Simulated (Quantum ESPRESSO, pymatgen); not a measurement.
# How much do settings move the PBEsol cell of FeCO3 (Siderite)?

A determination of FeCO3 (Siderite) (doi:10.1524/zkri.1981.156.3-4.233, 1981; from the Crystallography Open Database) has the symmetry R-3c by its coordinates and, in the standard setting, a = 4.6916 Å, c = 15.3796 Å; the temperature isn't stated. Of 2 other database entries left by a screen for date, conditions and known doubts (one for each paper, copies merged, outliers from papers on other subjects dropped), 2 agree within 0.3 % on the edges; their volumes differ by -0.2 to -0.2 %. An edge of 4.6909 Å at 300 K is reported in pmc:4284511. The runs start from another database entry of the same phase, not among these (a = 4.6940 Å, c = 15.4300 Å). The calculations give a static lattice, without the thermal and zero-point expansion that the measured cell holds, so a cell somewhat smaller than measured can be the better one. Before PBEsol is judged against this, how far do numerical settings move its result?

Main program and level: Quantum ESPRESSO 7.5; plane-wave DFT, scalar-relativistic, without spin-orbit coupling; levels PBEsol, program as each step says.

## (1) Set-up

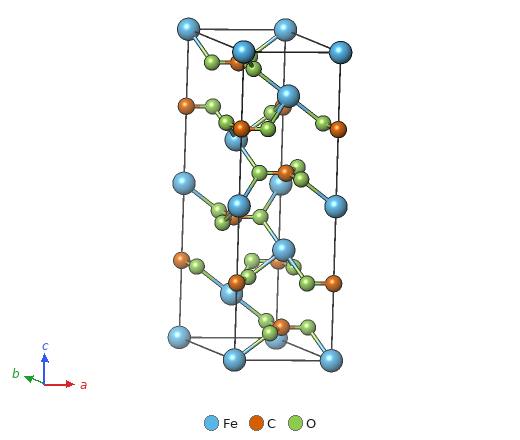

The cell as given, slightly off an axis (iron blue, carbon orange, oxygen green). This picture shows the conventional cell, with its axes. Bonds to atoms that aren't drawn are left out. Some periodic images of atoms are drawn too.

## (2) PBEsol, the base run (Quantum ESPRESSO, GBRV 1.5 ultrasoft)

The work starts with PBEsol at the base settings of this series. The cutoff is 544 eV.

Contents of pw.in:

```
&control
  calculation = 'vc-relax'
  pseudo_dir = './'
  outdir = './tmp'
  disk_io = 'none'
  tstress = .true.
  tprnfor = .true.
  forc_conv_thr = 3.89e-04
  etot_conv_thr = 1.0e-4
  nstep = 60
/
&system
  ibrav = 0
  nat = 10
  ntyp = 3
  ecutwfc = 40
  ecutrho = 240
  occupations = 'smearing'
  smearing = 'fd'
  degauss = 0.00367
  nspin = 2
  starting_magnetization(1) = 0.60
/
&electrons
  conv_thr = 5.0e-08
  mixing_beta = 0.4
  electron_maxstep = 120
/
&ions
/
&cell
  press_conv_thr = 0.15
/
ATOMIC_SPECIES
  Fe 55.845 fe_pbesol_v1.5.uspp.F.UPF
  C 12.011 c_pbesol_v1.2.uspp.F.UPF
  O 15.999 o_pbesol_v1.2.uspp.F.UPF
CELL_PARAMETERS angstrom
  2.34700000 1.35504108 5.14333333
  -2.34700000 1.35504108 5.14333333
  0.00000000 -2.71008216 5.14333333
ATOMIC_POSITIONS crystal
  Fe 0.00000000 0.00000000 0.00000000
  Fe 0.50000000 0.50000000 0.50000000
  C 0.25000000 0.25000000 0.25000000
  C 0.75000000 0.75000000 0.75000000
  O 0.52440000 0.97560000 0.25000000
  O 0.25000000 0.52440000 0.97560000
  O 0.97560000 0.25000000 0.52440000
  O 0.47560000 0.02440000 0.75000000
  O 0.75000000 0.47560000 0.02440000
  O 0.02440000 0.75000000 0.47560000
K_POINTS automatic
  7 7 7 0 0 0
```

Command:

```console
$ OMP_NUM_THREADS=1 mpirun -n 8 pw.x -nk 8 -in pw.in > pw.x.log
```

The program printed:

```text
Program PWSCF v.7.5 starts

     This program is part of the open-source Quantum ESPRESSO suite
     for quantum simulation of materials; please cite
         "P. Giannozzi et al., J. Phys.:Condens. Matter 21 395502 (2009);
         "P. Giannozzi et al., J. Phys.:Condens. Matter 29 465901 (2017);
         "P. Giannozzi et al., J. Chem. Phys. 152 154105 (2020);
          URL
     in publications or presentations arising from this work. More details at

     Parallel version (MPI & OpenMP), running on       8 processor cores
     Number of MPI processes:                 8
     Threads/MPI process:                     1

     MPI processes distributed on     1 nodes
     52590 MiB available memory on the printing compute node when the environment starts

     Current dimensions of program PWSCF are:
     Max number of different atomic species (ntypx) = 10
     Max number of k-points (npk) =  40000
     Max angular momentum in pseudopotentials (lmaxx) =  4
     Message from routine setup:
     using ibrav=0 with symmetry is DISCOURAGED, use correct ibrav instead

     K-points division:     npool     =       8
     Subspace diagonalization in iterative solution of the eigenvalue problem:
     a serial algorithm will be used

     G-vector sticks info
     --------------------
     sticks:   dense  smooth     PW     G-vecs:    dense   smooth      PW
     Sum        1705    1129    351                41525    22575    3873

     Using Slab Decomposition

     bravais-lattice index     =            0
     lattice parameter (alat)  =      10.9862  a.u.
     unit-cell volume          =     662.3051 (a.u.)^3
     number of atoms/cell      =           10
     number of atomic types    =            3
     number of electrons       =        76.00
     number of Kohn-Sham states=           46
     kinetic-energy cutoff     =      40.0000  Ry
     charge density cutoff     =     240.0000  Ry
     scf convergence threshold =      5.0E-08
     mixing beta               =       0.4000
     number of iterations used =            8  plain     mixing
     energy convergence thresh.=      1.0E-04
     force convergence thresh. =      3.9E-04
     press convergence thresh. =      1.5E-01
     Exchange-correlation= SLA  PW   PSX  PSC
                           (   1   4  10   8   0   0   0)
     nstep                     =           60

     celldm(1)=  10.986190  celldm(2)=   0.000000  celldm(3)=   0.000000
     celldm(4)=   0.000000  celldm(5)=   0.000000  celldm(6)=   0.000000

     crystal axes: (cart. coord. in units of alat)
               a(1) = (   0.403706   0.233080   0.884701 )
               a(2) = (  -0.403706   0.233080   0.884701 )
               a(3) = (   0.000000  -0.466159   0.884701 )

     reciprocal axes: (cart. coord. in units 2 pi/alat)
               b(1) = (  1.238526  0.715063  0.376775 )
               b(2) = ( -1.238526  0.715063  0.376775 )
               b(3) = (  0.000000 -1.430127  0.376775 )

     PseudoPot. # 1 for Fe read from file:
     ./fe_pbesol_v1.5.uspp.F.UPF
     Pseudo is Ultrasoft + core correction, Zval = 16.0
     Generated by new atomic code, or converted to UPF format
     Using radial grid of  861 points,  6 beta functions with:
                l(1) =   0
                l(2) =   0
                l(3) =   1
                l(4) =   1
                l(5) =   2
                l(6) =   2
     Q(r) pseudized with  8 coefficients,  rinner =    1.000   1.000   1.000
                                                       1.000   1.000

     PseudoPot. # 2 for C  read from file:
     ./c_pbesol_v1.2.uspp.F.UPF
     Pseudo is Ultrasoft + core correction, Zval =  4.0
     Generated by new atomic code, or converted to UPF format
     Using radial grid of  721 points,  4 beta functions with:
                l(1) =   0
                l(2) =   0
                l(3) =   1
                l(4) =   1
     Q(r) pseudized with  8 coefficients,  rinner =    1.100   1.100   1.100

     PseudoPot. # 3 for O  read from file:
     ./o_pbesol_v1.2.uspp.F.UPF
     Pseudo is Ultrasoft + core correction, Zval =  6.0
     Generated by new atomic code, or converted to UPF format
     Using radial grid of  737 points,  5 beta functions with:
[...]
Q(r) pseudized with  8 coefficients,  rinner =    0.900   0.900   0.900
                                                       0.900   0.900

     atomic species   valence    mass     pseudopotential
     Fe               16.00    55.84500     Fe( 1.00)
     C                 4.00    12.01100     C ( 1.00)
     O                 6.00    15.99900     O ( 1.00)

     Starting magnetic structure
     atomic species   magnetization
     Fe              0.600
     C               0.000
     O               0.000

     12 Sym. Ops., with inversion, found ( 6 have fractional translation)

   Cartesian axes

     site n.     atom                  positions (alat units)
         1        Fe     tau(   1) = (   0.0000000   0.0000000   0.0000000  )
         2        Fe     tau(   2) = (   0.0000000   0.0000000   1.3270513  )
         3        C      tau(   3) = (   0.0000000   0.0000000   0.6635256  )
         4        C      tau(   4) = (   0.0000000  -0.0000000   1.9905769  )
[...]
Fe               16.00    55.84500     Fe( 1.00)
     C                 4.00    12.01100     C ( 1.00)
     O                 6.00    15.99900     O ( 1.00)

     Starting magnetic structure
     atomic species   magnetization
     Fe              0.252
     C               0.008
     O               0.021

     12 Sym. Ops., with inversion, found ( 6 have fractional translation)

   Cartesian axes

     site n.     atom                  positions (alat units)
         1        Fe     tau(   1) = (   0.0000000  -0.0000000  -0.0000000  )
         2        Fe     tau(   2) = (   0.0000000   0.0000000   1.2798659  )
         3        C      tau(   3) = (   0.0000000   0.0000000   0.6399329  )
         4        C      tau(   4) = (   0.0000000  -0.0000000   1.9197988  )
         5        O      tau(   5) = (  -0.1795599   0.2321334   1.4931769  )
         6        O      tau(   6) = (  -0.1112534  -0.2715702   1.4931769  )
         7        O      tau(   7) = (   0.2908134   0.0394368   1.4931769  )
         8        O      tau(   8) = (   0.1795599  -0.2321334   1.0665549  )
         9        O      tau(   9) = (   0.1112534   0.2715702   1.0665549  )
        10        O      tau(  10) = (  -0.2908134  -0.0394368   1.0665549  )

     number of k points=    44  Fermi-Dirac smearing, width (Ry)=  0.0037
     [... k-point list left out ...]

     Dense  grid:    39791 G-vectors     FFT dimensions: (  54,  54,  54)

     Smooth grid:    21673 G-vectors     FFT dimensions: (  48,  48,  48)

     Estimated max dynamical RAM per process >     100.37 MB

     Estimated total dynamical RAM >     666.92 MB

     Check: negative core charge=   -0.000016
     Generating pointlists ...

     Initial potential from superposition of free atoms

     starting charge      73.9999, renormalised to      76.0000
     Starting wfcs are   58 randomized atomic wfcs

[...]
per-process dynamical memory:    78.5 Mb

     Self-consistent Calculation

[...]
total energy              =    -716.72197807 Ry
[...]
iteration # 12     ecut=    40.00 Ry     beta= 0.40
     Davidson diagonalization with overlap
     ethr =  4.13E-10,  avg # of iterations =  2.0

     total cpu time spent up to now is      472.4 secs

     total energy              =    -716.72197846 Ry
     estimated scf accuracy    <       0.00000002 Ry

     total magnetization       =     8.00 Bohr mag/cell
     absolute magnetization    =     8.01 Bohr mag/cell

     iteration # 13     ecut=    40.00 Ry     beta= 0.40
     Davidson diagonalization with overlap
     ethr =  2.02E-11,  avg # of iterations =  2.0

     total cpu time spent up to now is      477.2 secs

     total energy              =    -716.72197850 Ry
     estimated scf accuracy    <       0.00000001 Ry

     total magnetization       =     8.00 Bohr mag/cell
     absolute magnetization    =     8.01 Bohr mag/cell

     iteration # 14     ecut=    40.00 Ry     beta= 0.40
     Davidson diagonalization with overlap
     ethr =  1.82E-11,  avg # of iterations =  2.0

     total cpu time spent up to now is      481.7 secs

     total energy              =    -716.72197853 Ry
     estimated scf accuracy    <          1.2E-09 Ry

     total magnetization       =     8.00 Bohr mag/cell
     absolute magnetization    =     8.01 Bohr mag/cell

     iteration # 15     ecut=    40.00 Ry     beta= 0.40
     Davidson diagonalization with overlap
     ethr =  1.62E-12,  avg # of iterations =  2.1

     total cpu time spent up to now is      486.5 secs

     total energy              =    -716.72197854 Ry
     estimated scf accuracy    <          7.5E-10 Ry

     total magnetization       =     8.00 Bohr mag/cell
     absolute magnetization    =     8.01 Bohr mag/cell

     iteration # 16     ecut=    40.00 Ry     beta= 0.40
     Davidson diagonalization with overlap
     ethr =  9.88E-13,  avg # of iterations =  2.0

     Magnetic moment per site  (integrated on atomic sphere of radius R)
[...]
atom   6 (R=0.091)  charge=  3.3029  magn=  0.0690
     atom   7 (R=0.091)  charge=  3.3029  magn=  0.0690
     atom   8 (R=0.091)  charge=  3.3029  magn=  0.0690
     atom   9 (R=0.091)  charge=  3.3029  magn=  0.0690
     atom  10 (R=0.091)  charge=  3.3029  magn=  0.0690

     total cpu time spent up to now is      491.1 secs

     End of self-consistent calculation
     [... eigenvalues left out ...]
     the Fermi energy is    10.1297 ev

!    total energy              =    -716.72197854 Ry
     estimated scf accuracy    <          4.2E-11 Ry
     smearing contrib. (-TS)   =      -0.00607233 Ry
     internal energy E=F+TS    =    -716.71590621 Ry

     The total energy is F=E-TS. E is the sum of the following terms:
     one-electron contribution =    -386.03355408 Ry
     hartree contribution      =     231.22889830 Ry
     xc contribution           =    -108.53406078 Ry
     ewald contribution        =    -453.37718965 Ry

     total magnetization       =     8.00 Bohr mag/cell
     absolute magnetization    =     8.01 Bohr mag/cell

     convergence has been achieved in  16 iterations

     Forces acting on atoms (cartesian axes, Ry/au):

[...]
atom    6 type  3   force =    -0.00002653    0.00004594    0.00000000
     atom    7 type  3   force =    -0.00002653   -0.00004594   -0.00000000
     atom    8 type  3   force =    -0.00005305   -0.00000000   -0.00000000
     atom    9 type  3   force =     0.00002653   -0.00004594    0.00000000
     atom   10 type  3   force =     0.00002653    0.00004594    0.00000000

     Total force =     0.000130     Total SCF correction =     0.000004

     Computing stress (Cartesian axis) and pressure

          total   stress  (Ry/bohr**3)                   (kbar)     P=        0.22
   0.00000110   0.00000000   0.00000000            0.16        0.00        0.00
   0.00000000   0.00000110  -0.00000000            0.00        0.16       -0.00
   0.00000000   0.00000000   0.00000236            0.00        0.00        0.35

     Message from routine punch:
     Nothing written, as per user request (disk_io='none')

     [... timings left out ...]
=------------------------------------------------------------------------------=
   JOB DONE.
=------------------------------------------------------------------------------=
```

It took 8.2 min on 8 MPI ranks of Arm Neoverse V1, shared host; peak memory 1.3 GiB; 66 min of CPU time.

The steps of the relaxation:

```csv
step,energy less that of the first step (eV),largest force (eV/Å),volume (Å³)
1,0.0000,0.5440,98.14
2,-0.0470,0.0825,96.87
3,-0.0736,0.0438,93.16
4,-0.0786,0.0490,94.08
5,-0.0796,0.0526,94.11
6,-0.0805,0.0458,94.09
7,-0.0815,0.0337,94.03
8,-0.0823,0.0128,93.95
9,-0.0825,0.0000,93.89
10,-0.0768,0.0014,93.89
```

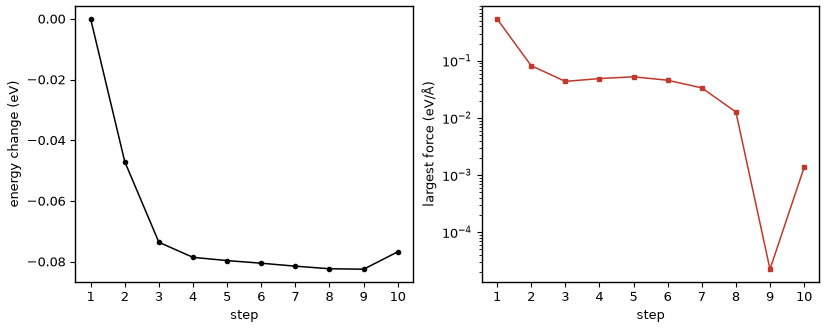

Energy and largest force along the relaxation.

```csv
"conventional cell, symmetrised",before,after,change
a (Å),4.694,4.675,-0.4 %
b (Å),4.694,4.675,-0.4 %
c (Å),15.430,14.881,-3.6 %
volume (Å³/atom),9.81,9.39,-4.3 %
```

The atoms that moved most (Å, as changes of fractional coordinates times the final cell):

```csv
atom,dx,dy,dz,length
O5,0.011,0.000,0.000,0.011
O8,-0.011,0.000,0.000,0.011
O7,-0.005,-0.009,0.000,0.011
O6,-0.005,0.009,0.000,0.011
O10,0.005,0.009,0.000,0.011
O9,0.005,-0.009,0.000,0.011
```

Final coordinates:

```
CELL_PARAMETERS angstrom
2.33747 1.34954 4.96045
-2.33747 1.34954 4.96045
0.00000 -2.69908 4.96045
ATOMIC_POSITIONS crystal
Fe 0.00000 0.00000 0.00000
Fe 0.50000 0.50000 0.50000
C 0.25000 0.25000 0.25000
C 0.75000 0.75000 0.75000
O 0.52670 0.97330 0.25000
O 0.25000 0.52670 0.97330
O 0.97330 0.25000 0.52670
O 0.47330 0.02670 0.75000
O 0.75000 0.47330 0.02670
O 0.02670 0.75000 0.47330
```

Quantum ESPRESSO ends a cell relaxation with one calculation on a basis chosen anew, whose energy isn't comparable with those of the walk. The program keeps the symmetry of the start, so no distortion to lower symmetry was tested.

Conventional cell: a = 4.6749 Å (-0.36 %), c = 14.8814 Å (-3.24 %); volume 9.389 Å³ an atom; total moment 8.00 μB a primitive cell.

PBEsol: volume error -3.9 %. Part of it may come from the ferromagnetic order that the start imposes.

## (3) PBEsol, k-mesh 4×4×4

This run takes the base input with another k-mesh, to see whether the cell has converged in Brillouin-zone sampling.

Edit pw.in of step 2 so:

```diff
@@ -53,2 +53,2 @@
 K_POINTS automatic
-  7 7 7 0 0 0
+  4 4 4 0 0 0
```

The program printed:

```text
[banner, memory and clock lines left out]
Program PWSCF v.7.5 starts

          URL

     Message from routine setup:
     using ibrav=0 with symmetry is DISCOURAGED, use correct ibrav instead

     G-vector sticks info

     bravais-lattice index     =            0
     lattice parameter (alat)  =      10.9862  a.u.
     unit-cell volume          =     662.3051 (a.u.)^3
     number of atoms/cell      =           10
[...]
Computing stress (Cartesian axis) and pressure

          total   stress  (Ry/bohr**3)                   (kbar)     P=        0.28
[...]
0.00000000   0.00000146  -0.00000000            0.00        0.22       -0.00
  -0.00000000  -0.00000000   0.00000280           -0.00       -0.00        0.41

     Message from routine punch:
     Nothing written, as per user request (disk_io='none')

     [... timings left out ...]
[key lines of the parts left out:]
!    total energy              =    -716.72204777 Ry
total magnetization       =     8.00 Bohr mag/cell
the Fermi energy is    10.1353 ev
convergence has been achieved in  15 iterations
```

The job ended after 3.4 min (8 MPI ranks; peak memory 1.1 GiB; 27 min of CPU time).

Conventional cell: a = 4.6753 Å (-0.35 %), c = 14.8742 Å (-3.29 %); volume 9.386 Å³ an atom; total moment 8.00 μB a primitive cell.

PBEsol, k-mesh 4×4×4: volume error -4.0 %, against -3.9 % for PBEsol; the edges move by 0.05 % at most.

[end of part 1 of 2]

[Logs are printed without paths, hosts, clocks, repeated set-up lines and the standing remarks that a program may print on its own settings, such as how far it seeks lower states.]

[Hosts, paths, dates, database ids (printed as entryN), source tags and the programs' standing remarks are cut or masked in the printed files.]

[Quantum ESPRESSO's closing line is left out.]
